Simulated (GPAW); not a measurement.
# AlN (P6_3mc): one start, several treatments of the self-energy

Wanted: the gap of AlN (P6_3mc) under several approximations, with cost.

Method: LDA and many-body steps on it, plane waves, in GPAW 26.7.0.

The database entry behind the starting cell differs from later determinations by our own check (inner coordinate u about 0.002 short), so it need not match the best structure at ambient conditions.

### 1. The structure

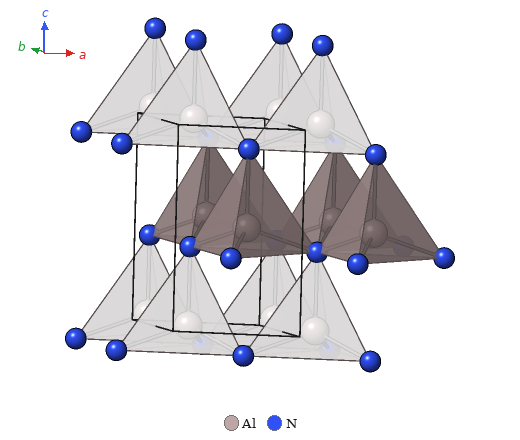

Start, viewed slightly off an axis; aluminium light grey, nitrogen blue. 2×2×1 cells are drawn. Some periodic images of atoms are drawn too.

Structure file:

```cif
data_structure
_symmetry_space_group_name_H-M 'P6_3mc'
_symmetry_Int_Tables_number 186
_cell_length_a 3.1130
_cell_length_b 3.1130
_cell_length_c 4.9810
_cell_angle_alpha 90.000
_cell_angle_beta 90.000
_cell_angle_gamma 120.000
_cell_volume 41.80
loop_
_atom_site_label
_atom_site_type_symbol
_atom_site_symmetry_multiplicity
_atom_site_Wyckoff_symbol
_atom_site_fract_x
_atom_site_fract_y
_atom_site_fract_z
_atom_site_occupancy
Al1 Al 2 b 0.33333 0.66667 0.00000 1
N1 N 2 b 0.33333 0.66667 0.38000 1
```

The cell and positions come from the Crystallography Open Database and are kept as given unless a step says otherwise.

### 2. Empty states on the mesh, 6×6×4 mesh, 184 bands

This step: GPAW 26.7.0; DFT, LDA, plane waves, PAW.

The sums over transitions need many empty states on a uniform mesh; this step solves for them.

run.py

```python
import json
import numpy as np
from gpaw.mpi import world
from gpaw import GPAW

calc = GPAW('gs.gpw').fixed_density(kpts={'size': (6, 6, 4), 'gamma': True},
    parallel={'domain': 1, 'band': 1},
    txt='nscf.txt')
calc.diagonalize_full_hamiltonian(nbands=184)
calc.write('full.gpw', mode='all')
res = {}
kpts = calc.get_ibz_k_points()
res['kpts'] = kpts
res['eigenvalues'] = [calc.get_eigenvalues(kpt=k) for k in range(len(kpts))]
res['n_electrons'] = calc.get_number_of_electrons()

if world.rank == 0:
    with open('result.json', 'w') as f:
        json.dump(res, f, default=lambda x: x.tolist())
```

The run is started by

```sh
> mpirun -n 4 gpaw python run.py
```

Numbers of over 12 decimals in the logs are rounded to 6 here.

What it wrote:

```text
Diagonalizing LCAO Hamiltonian
Converting LCAO to pw mode
convergence criteria:
- Maximum integral of absolute [eigenst]ate change: 4e-08 eV^2 / valence electron
maximum number of iterations: 100

SCF iterations
|iter     |     time |      energy | eigst |  dens |
|iter:   1|  |             | +0.96 |       |
|iter:   2|  |             | -0.56 |       |
|iter:   3|  |             | -1.61 |       |
[...]
|iter:   7|  |             | -5.97 |       |
|iter:   8|  |             | -6.59 |       |
|iter:   9|  |             | -7.62c|       |
SCF steps: 9
  __  _  _
 | _ |_)|_||  |
 |__||  | ||/\| - 26.7.0

Input parameters:
  mode=PW(ecut=600.0),
  convergence={'density': 1e-06, 'bands': -3},
  gpts=array([18, 18, 30]),
  kpts=MonkhorstPack(size=(6, 6, 4), gamma=True),
  maxiter=100,
  nbands=16,
  occupations=Occupations(name='fermi-dirac', width=0.001, fixmagmom=False),
  parallel={'domain': 1, 'band': 1},
  xc=XC(name='LDA')
Matrix size: 1412x1412
# Writing to full.gpw (mode='all')
  [... matrices ...]

timing:  # [seconds]
  Total: 18.934  # ━━━━━━━━━━━━━━━━━━━━━━━━━━━━━━━━━━━━━━━━━━━━━━━━━━━━━━━━━━
```

Run time: 24 s. Hardware: 4 MPI ranks of Arm Neoverse V1, shared host; peak memory 1.5 GiB; 95 s of CPU time.

Numbers from this step:

- gap: 4.245 eV
- k of the valence top: 0, 0, 0
- k of the conduction bottom: 0, 0, 0
- least direct gap: 4.245 eV
- k points computed: 24
- lowest point of the top converged band, above the valence top: 136.4233 eV

On this mesh the gap is 4.245 eV.

### 3. G0W0, Godby-Needs plasmon pole

G0W0 replaces the xc potential by the self-energy, built once from these orbitals. Only a window of levels is corrected, while the sums run over the empty bands that the input names.

This step: G0W0 with a vertex from the rALDA kernel on LDA, plane waves, PAW.

run.py

```python
import json
import numpy as np
from gpaw.mpi import world
from gpaw.response.g0w0 import G0W0

gw = G0W0('full.gpw',
    filename='gw',
    kpts=[0],
    bands=(6, 10),
    ecut=150,
    nbands=174,
    integrate_gamma='WS',
    ppa=True,
    xc='rALDA',
    fxc_mode=None,
    fxc_modes=['GWP', 'GWS', 'GWG'],
    do_GW_too=True)
gw.calculate()
res = {mode: {k: v for k, v in r.items() if k != 'sigma_eskwn'}
       for mode, r in gw.all_results.items()}

if world.rank == 0:
    with open('result.json', 'w') as f:
        json.dump(res, f, default=lambda x: x.tolist())
```

The run is started by

```sh
> mpirun -n 4 gpaw python run.py
```

What it wrote:

```text
Using integrator: PointIntegrator
FrequencyGridDescriptor(from 0.000+0.000j to 0.000+27.211j eV, 2 points)
Nonperiodic BCs:  [False False False]
Using integrator: PointIntegrator
FrequencyGridDescriptor(from 0.000+0.000j to 0.000+27.211j eV, 2 points)
Nonperiodic BCs:  [False False False]
  ___  _ _ _
 |   || | | |
 | | || | | |
 |__ ||_____|
 |___|

BZ k-points: Symmetries present (total): 6

  [... matrices ...]
144 k-points: 6 x 6 x 4 Monkhorst-Pack grid + [1/12,1/12,1/8]
24 k-points in the irreducible part of the Brillouin zone
       k-points in crystal coordinates                weights
   0:     0.00000000    0.00000000    0.00000000          1/144
   1:     0.00000000    0.00000000    0.25000000          2/144
   2:     0.00000000    0.00000000    0.50000000          1/144
   3:     0.16666667    0.00000000   -0.25000000          6/144
   4:     0.16666667    0.00000000    0.00000000          6/144
   5:     0.16666667    0.00000000    0.25000000          6/144
   6:     0.16666667    0.00000000    0.50000000          6/144
   7:     0.33333333   -0.16666667    0.00000000          6/144
   8:     0.33333333   -0.16666667    0.25000000         12/144
   9:     0.33333333   -0.16666667    0.50000000          6/144
          ...
  23:     0.50000000    0.50000000    0.50000000          3/144

Distributing spins, k-points and bands (1 x 1 x 4) over 4 processes
Number of blocks: 1

Quasi particle states:
k-points (IBZ indices): [0]
Band range: (6, 10)
  [... matrices ...]
Computational parameters:
Plane wave cut-off: 150 eV
Number of bands: 174
Coulomb cutoff: None
Broadening: 0.1 eV

fxc modes: GW, GWG, GWP, GWS
Kernel: rALDA
Using Godby-Needs plasmon-pole approximation:
  Fitting energy: i*E0, E0 = 1.000 Hartree
Summing all q:

Calculating screened Coulomb potential
No Coulomb truncation
FrequencyGridDescriptor(from 0.000+0.000j to 0.000+27.211j eV, 2 points)
Removing empty qpoint cache files...

Calculating chi0 body with:
    Ground state adapter containing:
    Number of spins: 1
    Number of kpoints: 144
    Number of irreducible kpoints: 24
    Number of completely occupied states: 8
    Number of partially occupied states: 8
    Occupied states memory: 1.1865234375 M / cpu

    Linear response parametrization:
    q_c: [1.3877787807814457e-17, 1.3877787807814457e-17, 0.0]
    Number of frequency points: 2
    Planewave cutoff: 150.0
    Number of bands: 174
    Number of planewaves: 159
    Broadening (eta): 1e-06
    comm.size: 4
    kncomm.size: 4
    blockcomm.size: 1

    Memory estimate of potentially large arrays:
        chi0_wGG: 0.771515 M / cpu
Integrating chi0 body.

Symmetries of q_c:
    Direct symmetries (Uq -> q): 6
    Indirect symmetries (TUq -> q): 6
In total 12 allowed symmetries.

  [... matrices ...]
24 groups of equivalent kpoints. 83.333333% reduction.

Integral kind: response function
Integrating chi0 head and wings.

Symmetries of q_c:
    Direct symmetries (Uq -> q): 6
    Indirect symmetries (TUq -> q): 6
In total 12 allowed symmetries.

  [... matrices ...]
24 groups of equivalent kpoints. 83.333333% reduction.

Integral kind: response function wings
Calculating rALDA kernel at 150.0 eV cutoff
q point 0 complete
q point 1 complete
q point 2 complete
q point 3 complete
q point 4 complete
q point 5 complete
[...]
q point 9 complete
q point 10 complete
q point 11 complete
[... the further q-points ...]

Results:
f:      Occupation numbers
eps:     KS-eigenvalues [eV]
vxc:     KS vxc [eV]
exx:     Exact exchange [eV]
sigma:   Self-energies [eV]
dsigma:  Self-energy derivatives
Z:       Renormalization factors
qp:      QP-energies [eV]

k-point 0 (0): (0.000, 0.000, 0.000)                GWP
band       f     eps     vxc     exx   sigma  dsigma       Z      qp
                                                                  GWP
   6   1.000   5.672 -17.861 -21.626   2.957  -0.282   0.780   5.042
   7   1.000   5.854 -17.999 -21.701   2.927  -0.282   0.780   5.251
   8   0.000  10.100 -14.766  -9.959  -3.853  -0.233   0.811  10.873
   9   0.000  12.405 -13.656  -8.061  -4.406  -0.218   0.821  13.381
                                                                  GWS
   6   1.000   5.672 -17.861 -21.626   3.106  -0.242   0.805   5.142
   7   1.000   5.854 -17.999 -21.701   3.070  -0.242   0.805   5.347
[...]
GWG
[...]
GW
[...]
7   1.000   5.854 -17.999 -21.701   2.852  -0.264   0.791   5.182
   8   0.000  10.100 -14.766  -9.959  -3.717  -0.218   0.821  10.995
   9   0.000  12.405 -13.656  -8.061  -4.227  -0.205   0.830  13.540
```

Wall time 9.1 min (4 MPI ranks); peak memory 3 GiB; 36 min of CPU time.

This step gave:

```
gap with the vertex in the polarisability    : 5.622 eV
gap with the vertex in the self-energy       : 6.051 eV
gap with the vertex in both                  : 5.872 eV
G0W0 gap on the points computed              : 5.813 eV
least direct G0W0 gap on the computed points : 5.813 eV
Z at the valence top                         : 0.7912
Z at the conduction bottom                   : 0.8212
starting gap on the mesh                     : 4.245 eV
k of the valence top                         : 0, 0, 0
k of the conduction bottom                   : 0, 0, 0
```

The gap on the mesh goes from 4.25 eV to 5.81 eV, a correction of +1.57 eV.

### 4. G0W0 with rALDA vertex

run.py, as its differences from that of step 3:

```diff
@@ -9,4 +9,4 @@
     bands=(6, 10),
-    ecut=150,
-    nbands=174,
+    ecut=90,
+    nbands=81,
     integrate_gamma='WS',
@@ -14,5 +14,3 @@
     xc='rALDA',
-    fxc_mode=None,
-    fxc_modes=['GWP', 'GWS', 'GWG'],
-    do_GW_too=True)
+    fxc_mode='GWG')
 gw.calculate()
```

The run is started by

```sh
> mpirun -n 4 gpaw python run.py
```

What it wrote:

```text
Using integrator: PointIntegrator
FrequencyGridDescriptor(from 0.000+0.000j to 0.000+27.211j eV, 2 points)
Nonperiodic BCs:  [False False False]
Using integrator: PointIntegrator
FrequencyGridDescriptor(from 0.000+0.000j to 0.000+27.211j eV, 2 points)
Nonperiodic BCs:  [False False False]
  ___  _ _ _
 |   || | | |
 | | || | | |
 |__ ||_____|
 |___|

BZ k-points: Symmetries present (total): 6

  [... matrices ...]
144 k-points: 6 x 6 x 4 Monkhorst-Pack grid + [1/12,1/12,1/8]
24 k-points in the irreducible part of the Brillouin zone
       k-points in crystal coordinates                weights
   0:     0.00000000    0.00000000    0.00000000          1/144
   1:     0.00000000    0.00000000    0.25000000          2/144
   2:     0.00000000    0.00000000    0.50000000          1/144
[...]
9:     0.33333333   -0.16666667    0.50000000          6/144
          ...
  23:     0.50000000    0.50000000    0.50000000          3/144

Distributing spins, k-points and bands (1 x 1 x 4) over 4 processes
Number of blocks: 1

Quasi particle states:
k-points (IBZ indices): [0]
Band range: (6, 10)
  [... matrices ...]
Computational parameters:
Plane wave cut-off: 90 eV
Number of bands: 81
Coulomb cutoff: None
Broadening: 0.1 eV

fxc modes: GWG
Kernel: rALDA
Using Godby-Needs plasmon-pole approximation:
  Fitting energy: i*E0, E0 = 1.000 Hartree
Summing all q:

Calculating screened Coulomb potential
No Coulomb truncation
FrequencyGridDescriptor(from 0.000+0.000j to 0.000+27.211j eV, 2 points)
Removing empty qpoint cache files...

Calculating chi0 body with:
    Ground state adapter containing:
    Number of spins: 1
    Number of kpoints: 144
    Number of irreducible kpoints: 24
    Number of completely occupied states: 8
    Number of partially occupied states: 8
    Occupied states memory: 1.1865234375 M / cpu

    Linear response parametrization:
    q_c: [1.3877787807814457e-17, 1.3877787807814457e-17, 0.0]
    Number of frequency points: 2
    Planewave cutoff: 90.0
    Number of bands: 81
    Number of planewaves: 97
    Broadening (eta): 1e-06
    comm.size: 4
    kncomm.size: 4
    blockcomm.size: 1

    Memory estimate of potentially large arrays:
        chi0_wGG: 0.287140 M / cpu
Integrating chi0 body.

Symmetries of q_c:
    Direct symmetries (Uq -> q): 6
    Indirect symmetries (TUq -> q): 6
In total 12 allowed symmetries.

  [... matrices ...]
24 groups of equivalent kpoints. 83.333333% reduction.

Integral kind: response function
Integrating chi0 head and wings.

Symmetries of q_c:
    Direct symmetries (Uq -> q): 6
    Indirect symmetries (TUq -> q): 6
In total 12 allowed symmetries.

  [... matrices ...]
24 groups of equivalent kpoints. 83.333333% reduction.

Integral kind: response function wings
Calculating rALDA kernel at 90.0 eV cutoff
q point 0 complete
q point 1 complete
q point 2 complete
[...]
q point 10 complete
q point 11 complete
[... the further q-points ...]

Results:
f:      Occupation numbers
eps:     KS-eigenvalues [eV]
vxc:     KS vxc [eV]
exx:     Exact exchange [eV]
sigma:   Self-energies [eV]
dsigma:  Self-energy derivatives
Z:       Renormalization factors
qp:      QP-energies [eV]

k-point 0 (0): (0.000, 0.000, 0.000)                GWG
band       f     eps     vxc     exx   sigma  dsigma       Z      qp
                                                                  GWG
   6   1.000   5.672 -17.861 -21.626   3.430  -0.252   0.799   5.405
   7   1.000   5.854 -17.999 -21.701   3.399  -0.252   0.799   5.613
   8   0.000  10.100 -14.766  -9.959  -3.285  -0.200   0.833  11.368
   9   0.000  12.405 -13.656  -8.061  -3.741  -0.191   0.840  13.961
```

The job ended after 2.5 min (4 MPI ranks; peak memory 1.9 GiB).

This step gave:

```
quasiparticle gap on the points computed              : 5.754 eV
least direct quasiparticle gap on the computed points : 5.754 eV
Z at the valence top                                  : 0.7985
Z at the conduction bottom                            : 0.8331
starting gap on the mesh                              : 4.245 eV
k of the valence top                                  : 0, 0, 0
k of the conduction bottom                            : 0, 0, 0
```

Against G0W0 in GPAW (6×6×4 mesh, 174 bands, screening to 150 eV, Godby-Needs plasmon pole), the gap moves by −0.059 eV.

### 5. Side by side

Times are wall times on 4 MPI ranks of Arm Neoverse V1, shared host, good to a factor of about two.

```
                           run   mesh  bands  screening cutoff (eV)  DFT gap (eV)  gap on the mesh (eV)  direct (eV)     time
G0W0, Godby-Needs plasmon pole  6×6×4    174                    150         4.245                 5.813        5.813  9.1 min
        G0W0 with rALDA vertex  6×6×4     81                     90         4.245                 5.754        5.754  2.5 min
```

### 6. Summary of results

| Quantity | Value |
| --- | --- |
| G0W0, Godby-Needs plasmon pole | 5.813 eV |
| G0W0 with rALDA vertex | 5.754 eV |
| known limits | not at the basis limit |

What this shows: G0W0 with rALDA vertex: −0.059 eV against G0W0, Godby-Needs plasmon pole, at other bands or cutoff, so not like for like. With the rALDA kernel as a vertex the gap is 5.62 eV (in the polarisability), 6.05 eV (in the self-energy) and 5.87 eV (in both), against 5.81 eV without. Bands and cutoff are finite, so the gap is not at the basis limit. The miss can reach some tenths of an eV and take either sign; the mesh is an error of its own. These stock PAW sets were not made for GW. In the G0W0 runs levels were corrected at 1 k point alone, so a gap called «on the mesh» is the least over those, and an edge elsewhere would be missed.

[Paths, hosts, dates, memory and timing lines, banners, echoed tables and standing remarks are left out of the program output.]

[Logs are printed without paths, hosts, clocks, repeated set-up lines and the standing remarks that a program may print on its own settings, such as how far it seeks lower states.]

[Runs of the session that timed out or met a known fault of the program may be left out.]

[Hosts, paths, dates, database ids (printed as entryN), source tags and the programs' standing remarks are cut or masked in the printed files.]
